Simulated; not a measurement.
# Optical absorption of SnS₂ by r²SCAN, PBE and LDA

Berndtite-2T (SnS₂), space group P3̄m1 (No. 164); a = 3.639 Å and c = 5.868 Å. The same cell was run with r²SCAN, PBE and LDA on 9 × 9 × 5 k-points, for independent particles. The plot shows ε₂ for a field along the optic axis.

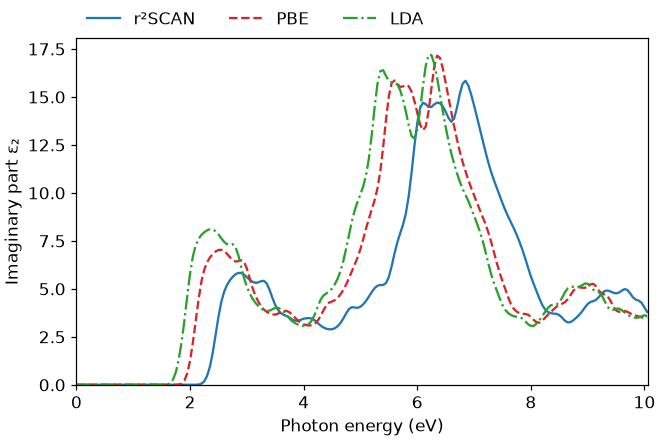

| functional | smallest vertical gap (eV) | ε∞, field along the optic axis |
| --- | --- | --- |
| r²SCAN | 2.26 | 7.35 |
| PBE | 1.94 | 8.40 |
| LDA | 1.72 | 9.17 |

r²SCAN opens the widest vertical gap, 2.26 eV, 0.54 eV more than LDA, and has the lowest ε∞. Small bumps can be left over from the k-mesh. Excitons are missing, so measured absorption is stronger near its onset. Local fields are left out. With r²SCAN the smallest gap of all, 1.77 eV on the mesh, is indirect; the weak absorption that sets in there needs phonons and is missing here. All of these functionals as a rule give too small a gap. Spin–orbit coupling, sizeable for Sn, isn't included.

Unless a measurement is named, the values are calculated.

Wall times of the underlying runs (SCF and optical response, SnS2, 3 atoms, k-mesh 7×7×4, dense mesh 9×9×5), all on 4 threads of Arm Neoverse V1, shared host:

| level | cutoff | wall time |
| --- | --- | --- |
| PBE | 420 eV | 50 s |
| LDA | 420 eV | 50 s |
| r2SCAN | 500 eV | 65 s |
